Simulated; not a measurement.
# The band structure of HgS, by element

HgS in the trigonal space group P3₂21; a = 4.145 Å and c = 9.496 Å. A PBE calculation by the program (a plane-wave cutoff of 420 eV and 6 × 6 × 4 k-points). The size of the dots shows how much of each state lies on each element, as shares of the weight projected on atoms.

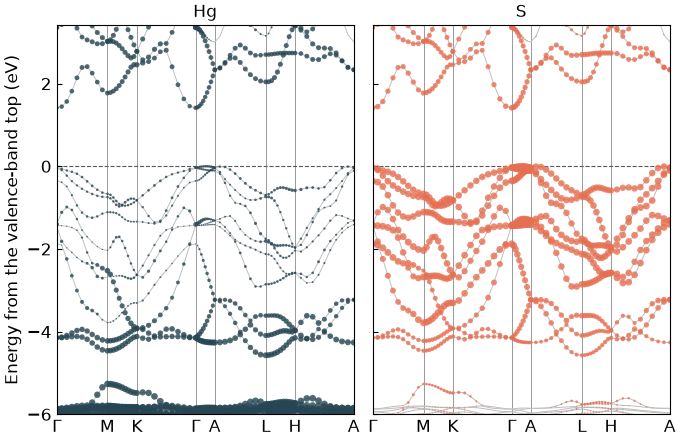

At the valence-band top, between Γ and A (about 50 % of the way from Γ), 87 % of the weight lies on S and 13 % on Hg. At the conduction-band bottom, at Γ, 62 % of the weight lies on S and 38 % on Hg. On the lines shown, the highest filled state is between Γ and A (about 50 % of the way from Γ), the lowest empty one at Γ. The gap between them is 1.41 eV and indirect; the smallest vertical gap is 1.45 eV, at Γ. Another maximum, between A and H (about 10 % of the way from A), lies only 7 meV lower. Gaps from PBE tend to fall short of measured ones, often by a third or more. The run leaves out spin–orbit coupling, which for Hg splits and shifts bands noticeably.

The run (SCF, bands and DOS, PBE, HgS, 6 atoms, k-mesh 6×6×4, cutoff 420 eV, dense mesh 12×12×6) took 62 s on 2 threads of Arm Neoverse V2, shared host.
